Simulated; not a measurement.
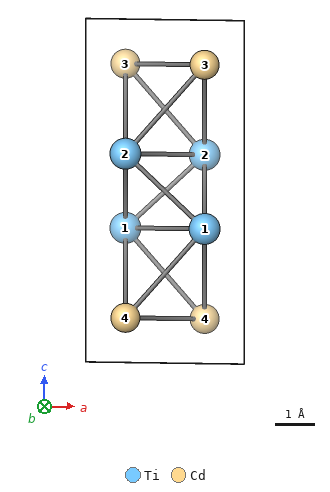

The structure as given in the input (ball-and-stick view of the cell 2 times as large as that of the calculation, set on its symmetry axes, along the b axis; atoms are numbered from 1 in the order of the input). An atom can appear more than once, as a periodic image.

Field-gradient calculation, with input and output: TiCd

- system: TiCd (4 atoms in the cell)
- method: DFT, PBEsol, PAW with the program's default frozen-core files, scalar-relativistic, no spin polarisation

The structure derives from an entry of the Crystallography Open Database. It belongs to a series of runs on one base structure; here: equal xy, yz and zx shear strains of +1 %, PAW files. Figures and captions count atoms from 1; the log counts them from 0 in places.

## The input
```yaml
crystal:
  lattice:
    - [2.904, 0.01452, 0.01452]
    - [0.01452, 2.904, 0.01452]
    - [0.04477, 0.04477, 8.954]
  atoms:
    - { symbol: Ti, position: [0.0, 0.5, 0.608] }
    - { symbol: Ti, position: [0.5, 0.0, 0.392] }
    - { symbol: Cd, position: [0.0, 0.5, 0.13] }
    - { symbol: Cd, position: [0.5, 0.0, 0.87] }
kpoints:
  mp_grid: { grid: [11, 11, 4] }
scf:
  occupations: { method: fermi_dirac, width: 0.08 }
hamiltonian:
  xc: pbesol
  pseudopotentials: { kind: paw }
output:
  forces: true
  stress: true
  eigenvalues: true
  efg: { contact_densities: true }
  write_density: true
  write_potential: true
  elf: true
  volumetric_format: npy
```

Machine: 1 thread of Arm Neoverse V1, 24 GiB of memory available, shared host.

Launched with:
```bash
dft run input.yaml --threads 1 --pin off --max-ram 4096MiB --backend cpu --events-out ev --progress --plain --runs-dir out
```

## Log
```
Cd: output.efg is read without spin–orbit coupling, which moves field gradients at and beside such atoms by some per cent and up to a factor of two; PAW files take it under magnetization.noncollinear and magnetization.spin_orbit
Engine: dft, aarch64-unknown-linux-gnu
Pseudopotentials: kind: paw
Pseudopotential: Ti, paw, valence charge 12, recommended cutoff 420 eV (normal), Ti.paw
Pseudopotential: Cd, paw, valence charge 20, recommended cutoff 420 eV (normal), Cd.paw
Functional definition: PBEsol
  exchange = pbesol_x
  correlation = pbesol_c
Crystal: 4 atoms, lattice volume = 75.505 Å³
Basis set: ecut = 420 eV, 1461 PW (Γ), exchange–correlation on 40×40×120 points (8 copies of the dense FFT grid, shifted against one another)
Bands: 39, of which v1, the nominal top of the filled ones, is band 32 counted from 1 (31 counted from 0)
Symmetry: 4 space group operations
Space group: C2/m (ITA 12), of the structure as read, at distance tolerance 4.2e-5 Å
k-points: 138 of 484
Non-local potential: Ti, projectors of the file, l = 0: 3, l = 1: 2, l = 2: 3, l = 3: 1
Non-local potential: Cd, projectors of the file, l = 0: 3, l = 1: 2, l = 2: 2, l = 3: 1
PAW form: soft (Blöchl's): semilocal exchange-correlation on the pseudo side does not see the compensation charge
PAW frozen core: Ti, regenerated for the run's functional, and the local potential with it (the file was generated under x = pbe(κ = 0.804, μ = 0.2195149727645171), c = pbe(β = 0.06672455060314922))
PAW frozen core: Cd, regenerated for the run's functional, and the local potential with it (the file was generated under x = pbe(κ = 0.804, μ = 0.2195149727645171), c = pbe(β = 0.06672455060314922))
PAW one-centre angular grid: Ti, 590 points (default); XC on 64 Gauss nodes
PAW one-centre angular grid: Cd, 590 points (default); XC on 64 Gauss nodes
Initial density: superposition of atomic densities (neutral atoms: chi_scale 0, normalization atom), corrected by the library's trained network
Initial wavefunctions: pseudopotential atomic-orbital guess
Functional: x = pbesol(κ = 0.804, μ = 0.12345679012345678), c = pbesol(β = 0.046)
SCF iter   1: F=—  HF=-21316.268249 eV  |F-HF|=—  |Δ(HF+E_count)|=         —  Δρ=8.36e-3  dr2=6.44e-2  ethr=1.77e-3  ⟨swp⟩=4.9  Hψ=16779  notcnv=0
preconditioner: auto → Kerker (q_TF=auto, 2.654 Å⁻¹)  [metal: Δε(μ)=0.009 eV  Ē_g=7.990 eV  σ=0.080 eV  W_gap=0.03  n_scr=26 (ndim 8)  ℏωp=24.2 eV  f_vac=0.000  D(μ)=2.56/eV (n_scr^D=18)]
SCF iter   2: F=—  HF=-21316.257871 eV  |F-HF|=—  |Δ(HF+E_count)|=   1.04e-2  Δρ=3.60e-3  dr2=1.85e-2  ethr=1.01e-4  ⟨swp⟩=3.0  Hψ=9448  notcnv=0
SCF iter   3: F=—  HF=-21316.255338 eV  |F-HF|=—  |Δ(HF+E_count)|=   2.53e-3  Δρ=9.40e-4  dr2=1.90e-3  ethr=2.89e-5  ⟨swp⟩=2.3  Hψ=6936  notcnv=0
SCF iter   4: F=—  HF=-21316.255117 eV  |F-HF|=—  |Δ(HF+E_count)|=   2.21e-4  Δρ=2.40e-4  dr2=1.12e-4  ethr=2.97e-6  ⟨swp⟩=2.0  Hψ=6152  notcnv=0
SCF iter   5: F=—  HF=-21316.255106 eV  |F-HF|=—  |Δ(HF+E_count)|=   1.05e-5  Δρ=6.64e-5  dr2=4.11e-6  ethr=1.75e-7  ⟨swp⟩=2.0  Hψ=5895  notcnv=0
SCF iter   6: F=—  HF=-21316.255047 eV  |F-HF|=—  |Δ(HF+E_count)|=   5.92e-5  Δρ=1.62e-5  dr2=5.00e-7  ethr=6.42e-9  ⟨swp⟩=2.2  Hψ=7781  notcnv=0
SCF iter   7: F=-21316.255047 eV  HF=-21316.255047 eV  |F-HF|=1.95e-8  |Δ(HF+E_count)|=   4.50e-8  Δρ=3.92e-6  dr2=2.57e-8  ethr=1.56e-10  ⟨swp⟩=7.2  Hψ=27650  notcnv=0
SCF 1 converged in 7 iterations: F = -21316.255047 eV  dr2 = 2.57e-8
  greatest PAW one-centre occupation: 1.000 electrons in one spin orbital (limit 2), on the Cd atom at site 3 (counted from 0), in its partial waves of l = 0
SCF converged after 7 iterations
Free energy (F): -21316.255047 eV
Harris-Foulkes:  -21316.255047 eV  (|F-HF|=1.95e-8)
Internal energy: -21316.197293 eV  (E = F + TS)
E sigma→0 (E₀):  -21316.226170 eV
Entropy (-TS):   -0.057754 eV (-14.438 meV/atom)
Fermi energy:    14.412450 eV
--- Per-component energies (eV) ---
  E_band       = -1080.817843
  E_kinetic    = 1552.723719
  E_local      = -8015.306963  (includes V_loc(G=0)·N_el)
  E_nonlocal   = 88.351737
  E_hartree    = 3696.755356
  E_xc         = -545.693571
  E_vxc        = -686.955655  (∫ρ·V_xc dr)
  E_paw        = -10068.296766  (= ΣΔE_a)
  E_vpaw       = -1413.129913  (= ΣTr[D̂ρ^β])
  E_aug_tail   = 0.000244  (compensation charges beyond the density's cutoff)
  E_ewald      = -8025.693737
  E_core_change = 0.962688  (= ΣΔE_core)
  E_smearing   = -0.057754  (= −TS)
  E_closure    = 0.000000  (closes the sum)
  Σ components = -21316.255047   (vs F -21316.255047, Δ=0.00e0)
--- Forces (eV/Å), atoms counted from 1 ---
  atom   1  Ti    -0.01213747    -0.01213747     0.12981707
  atom   2  Ti     0.01213747     0.01213747    -0.12981707
  atom   3  Cd     0.00945121     0.00945121     0.23878064
  atom   4  Cd    -0.00945121    -0.00945121    -0.23878064
  max |Σ_I F_I| component: 1.73e-18 eV/Å
--- Stress (GPa, compression-positive) ---
       -3.381155      -0.015800      -0.550349
       -0.015800      -3.381155      -0.550349
       -0.550349      -0.550349      -2.913466
  P = ⅓ Tr σ = -3.2253 GPa (-32.253 kbar)
--- PAW observables at the nuclei: V_zz in 10²¹ V/m², potentials from the cell's mean, atoms counted from 1 ---
  atom   1  Ti V_zz =    -0.259534   η = 0.1650   by run symmetry: allowed
            electrostatic potential = -2532.339750 V   contact ρ = 56643.463543 e/Å³
  atom   2  Ti V_zz =    -0.259534   η = 0.1650   by run symmetry: allowed
            electrostatic potential = -2532.339750 V   contact ρ = 56643.463543 e/Å³
  atom   3  Cd V_zz =    -4.412083   η = 0.0696   by run symmetry: allowed
            electrostatic potential = -7709.913783 V   contact ρ = 1034418.381548 e/Å³
  atom   4  Cd V_zz =    -4.412083   η = 0.0696   by run symmetry: allowed
            electrostatic potential = -7709.913783 V   contact ρ = 1034418.381548 e/Å³
--- Band table (eV; the first three rows and the last of 138) ---
  k-point 0: bands = ["-88.3568", "-88.3547", "-49.4200", "-49.4194", "-49.4161", "-49.4130", "-49.4119", "-49.3949", "-42.2853", "-42.1706", "-18.7603", "-18.4906", "-18.4823", "-18.3844", "-18.3207", "-18.3199", "4.5477", "4.8194", "4.8279", "5.2813", "5.7352", "5.7541", "5.9880", "6.1896", "6.2091", "6.2115", "6.3132", "8.6080", "9.5234", "12.4727", "12.9286", "14.0962", "14.4690", "15.5722", "15.6223", "16.5007", "16.8420", "17.1813", "17.2057"]
  k-point 1: bands = ["-88.3568", "-88.3547", "-49.4200", "-49.4194", "-49.4161", "-49.4130", "-49.4119", "-49.3948", "-42.2853", "-42.1706", "-18.7603", "-18.4906", "-18.4823", "-18.3844", "-18.3207", "-18.3199", "4.5478", "4.8203", "4.8278", "5.2813", "5.7353", "5.7543", "6.0379", "6.1897", "6.2090", "6.2114", "6.3132", "8.1602", "10.2354", "12.2507", "12.9291", "13.7814", "14.4685", "15.5774", "15.6270", "16.4424", "16.8420", "17.1704", "17.1938"]
  k-point 2: bands = ["-88.3568", "-88.3547", "-49.4200", "-49.4194", "-49.4162", "-49.4130", "-49.4119", "-49.3948", "-42.2853", "-42.1706", "-18.7603", "-18.4906", "-18.4823", "-18.3845", "-18.3207", "-18.3199", "4.5479", "4.8211", "4.8277", "5.2812", "5.7354", "5.7546", "6.0948", "6.1897", "6.2089", "6.2113", "6.3132", "7.8771", "11.1118", "11.6531", "12.9295", "13.5349", "14.4679", "15.5826", "15.6318", "16.4083", "16.8419", "17.1594", "17.1819"]
  k-point 137: bands = ["-88.3497", "-88.3497", "-49.4656", "-49.4652", "-49.4559", "-49.4554", "-49.3982", "-49.3979", "-42.1466", "-42.1458", "-18.8491", "-18.8476", "-18.5966", "-18.5840", "-18.4877", "-18.4803", "4.7879", "4.7892", "4.9454", "4.9484", "5.7701", "5.7790", "6.0842", "6.0886", "6.6300", "6.6440", "12.2871", "12.3269", "13.2308", "13.2466", "13.7481", "14.2167", "16.4255", "16.4806", "16.6986", "16.7906", "16.9558", "17.3422", "17.9467"]
```

## File rho_z.tsv
```
# z_ang	rho[e/angstrom^3]
# format = dft-planar-average/11
# lattice	2.904000000	0.014520000	0.014520000
# lattice	0.014520000	2.904000000	0.014520000
# lattice	0.044770000	0.044770000	8.954000000
# sites	4
# site	22	0.034480160	1.479220160	5.451292000
# site	22	1.469549840	0.024809840	3.517228000
# site	48	0.013080100	1.457820100	1.171280000
# site	48	1.490949900	0.046209900	7.797240000
0.000000	1.825263e-1
0.149237	1.998140e-1
0.298474	2.646618e-1
0.447711	4.244172e-1
0.596948	7.482491e-1
0.746185	1.260146e0
0.895422	1.863189e0
1.044659	2.340063e0
1.193897	2.468370e0
1.343134	2.182519e0
1.492371	1.626793e0
1.641608	1.041531e0
1.790845	6.030382e-1
1.940082	3.527018e-1
2.089319	2.359444e-1
2.238556	1.854501e-1
2.387793	1.660193e-1
2.537030	1.697665e-1
2.686267	2.073385e-1
2.835504	3.200083e-1
2.984741	5.476322e-1
3.133978	8.574753e-1
3.283215	1.144159e0
3.432452	1.310846e0
3.581690	1.320080e0
3.730927	1.172144e0
3.880164	9.038450e-1
4.029401	6.093837e-1
4.178638	3.926320e-1
4.327875	2.880606e-1
4.477112	2.622251e-1
4.626349	2.880606e-1
4.775586	3.926320e-1
4.924823	6.093837e-1
5.074060	9.038450e-1
5.223297	1.172144e0
5.372534	1.320080e0
5.521771	1.310846e0
5.671008	1.144159e0
5.820246	8.574753e-1
5.969483	5.476322e-1
6.118720	3.200083e-1
6.267957	2.073385e-1
6.417194	1.697665e-1
6.566431	1.660193e-1
6.715668	1.854501e-1
6.864905	2.359444e-1
7.014142	3.527018e-1
7.163379	6.030382e-1
7.312616	1.041531e0
7.461853	1.626793e0
7.611090	2.182519e0
7.760327	2.468370e0
7.909564	2.340063e0
8.058801	1.863189e0
8.208039	1.260146e0
8.357276	7.482491e-1
8.506513	4.244172e-1
8.655750	2.646618e-1
8.804987	1.998140e-1
```

## File v_z.tsv
```
# z_ang	v_es[eV]	v_tot[eV]
# format = dft-planar-average/11
# xc	pbesol
# density_cutoff_ev	1680
# datasets	Ti=:simpson_from_first_knot:soft:shift=-797321	Cd=:simpson_from_first_knot:soft:shift=-1031266
# lattice	2.904000000	0.014520000	0.014520000
# lattice	0.014520000	2.904000000	0.014520000
# lattice	0.044770000	0.044770000	8.954000000
# sites	4
# site	22	0.034480160	1.479220160	5.451292000
# site	22	1.469549840	0.024809840	3.517228000
# site	48	0.013080100	1.457820100	1.171280000
# site	48	1.490949900	0.046209900	7.797240000
0.000000	1.417693e1	4.958088e0
0.149237	1.369216e1	4.290117e0
0.298474	1.230216e1	2.384092e0
0.447711	1.043933e1	-2.440629e-1
0.596948	8.594734e0	-2.975818e0
0.746185	6.988861e0	-5.462402e0
0.895422	5.714716e0	-7.496356e0
1.044659	4.904125e0	-8.811236e0
1.193897	4.727719e0	-9.124333e0
1.343134	5.236307e0	-8.352154e0
1.492371	6.308691e0	-6.684649e0
1.641608	7.766100e0	-4.425063e0
1.790845	9.498138e0	-1.805396e0
1.940082	1.137702e1	9.388415e-1
2.089319	1.307657e1	3.351602e0
2.238556	1.406584e1	4.808663e0
2.387793	1.413497e1	5.119903e0
2.537030	1.341870e1	4.392550e0
2.686267	1.179345e1	2.427084e0
2.835504	9.552146e0	-4.437297e-1
2.984741	7.267360e0	-3.483861e0
3.133978	5.363205e0	-6.091571e0
3.283215	4.068907e0	-7.939535e0
3.432452	3.452887e0	-8.907740e0
3.581690	3.527971e0	-8.975960e0
3.730927	4.270487e0	-8.154063e0
3.880164	5.616703e0	-6.503646e0
4.029401	7.442002e0	-4.182858e0
4.178638	9.456914e0	-1.591422e0
4.327875	1.118897e1	6.360740e-1
4.477112	1.194057e1	1.600489e0
4.626349	1.118897e1	6.360740e-1
4.775586	9.456914e0	-1.591422e0
4.924823	7.442002e0	-4.182858e0
5.074060	5.616703e0	-6.503646e0
5.223297	4.270487e0	-8.154063e0
5.372534	3.527971e0	-8.975960e0
5.521771	3.452887e0	-8.907740e0
5.671008	4.068907e0	-7.939535e0
5.820246	5.363205e0	-6.091571e0
5.969483	7.267360e0	-3.483861e0
6.118720	9.552146e0	-4.437297e-1
6.267957	1.179345e1	2.427084e0
6.417194	1.341870e1	4.392550e0
6.566431	1.413497e1	5.119903e0
6.715668	1.406584e1	4.808663e0
6.864905	1.307657e1	3.351602e0
7.014142	1.137702e1	9.388415e-1
7.163379	9.498138e0	-1.805396e0
7.312616	7.766100e0	-4.425063e0
7.461853	6.308691e0	-6.684649e0
7.611090	5.236307e0	-8.352154e0
7.760327	4.727719e0	-9.124333e0
7.909564	4.904125e0	-8.811236e0
8.058801	5.714716e0	-7.496356e0
8.208039	6.988861e0	-5.462402e0
8.357276	8.594734e0	-2.975818e0
8.506513	1.043933e1	-2.440629e-1
8.655750	1.230216e1	2.384092e0
8.804987	1.369216e1	4.290117e0
```

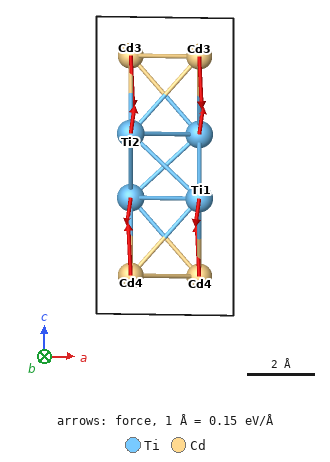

Forces on the atoms as red arrows (ball-and-stick view of the cell 2 times as large as that of the calculation, set on its symmetry axes, along the b axis; atoms are numbered from 1 in the order of the input). The largest act on Cd3, Cd4 (0.24 eV/Å); Ti1, Ti2 (0.13 eV/Å). The geometry is not a stationary point of this energy.

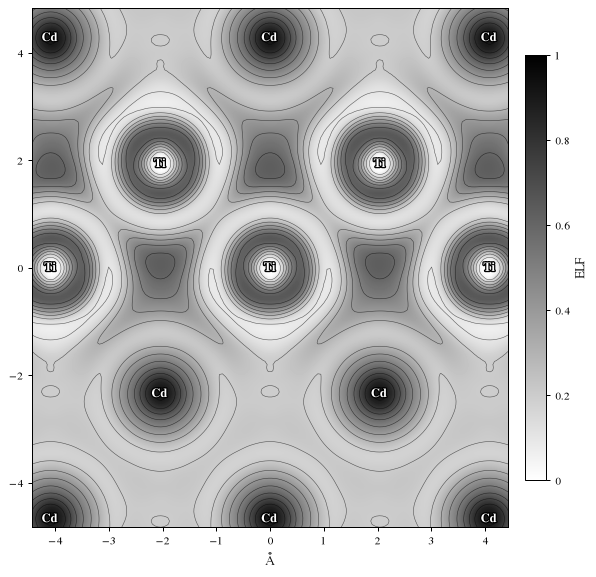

ELF on the (100) plane of the conventional cell. Atoms in the plane: Ti and Cd. Ti–Ti (2.81 Å): the ELF is about 0.25 at the midpoint (no localised pair between them). Ti–Cd (3.11 Å): the ELF is about 0.30 at the midpoint; no localised pair between them. Cd–Cd (3.10 Å): the ELF is about 0.20 at the midpoint; no localised pair between them.5. The strong features right at Ti and Cd lie inside the PAW spheres (semicore, d or f shells) and say nothing about bonding. Core electrons are frozen (PAW), so the fields are smoothed inside the atomic spheres.

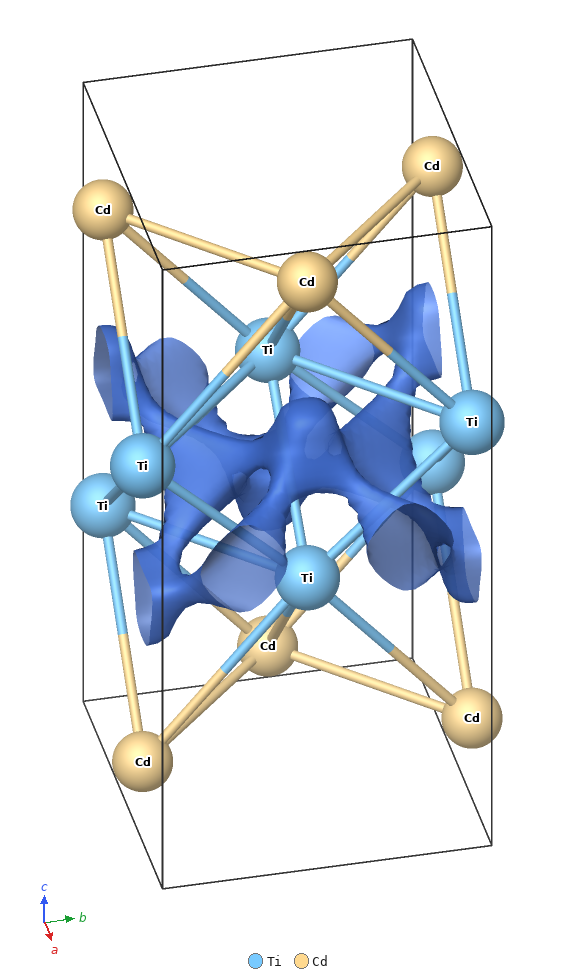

Isosurface of the electron localisation function at 0.5 (blue), seen at an oblique angle. Only the valence region is drawn (cores and ρ < 0.01 e/Å³ removed). Sticks mark near contacts. The outline is the cell set on symmetry axes. The ELF exceeds this value in sheets that run through the cell in two directions, counted in one cell of 8 atoms. Along the contacts the grid gives the following. Ti–Ti (2.81 Å): the ELF is about 0.25 at the midpoint (no shared electron pair). Cd–Cd (2.90 Å): the ELF is about 0.20 at the midpoint (no localised pair between them).

## Results in brief

| quantity | value |
| --- | --- |
| outcome | converged |
| space group (tolerance 0.01 Å) | C2/m (12) |
| electrons treated | 64 |
| free energy | −21316.2550 eV |
| Fermi energy | 14.412 eV |
| pressure | −3.23 GPa |
| field gradient V_zz (10²¹ V/m²) | Ti −0.26, Ti −0.26, Cd −4.41, Cd −4.41 |
| largest force (length of the vector) | 0.239 eV/Å |
| wall time | 24 s |
| peak memory | 0.57 GiB |

The program warns: the field gradients leave out spin–orbit coupling.
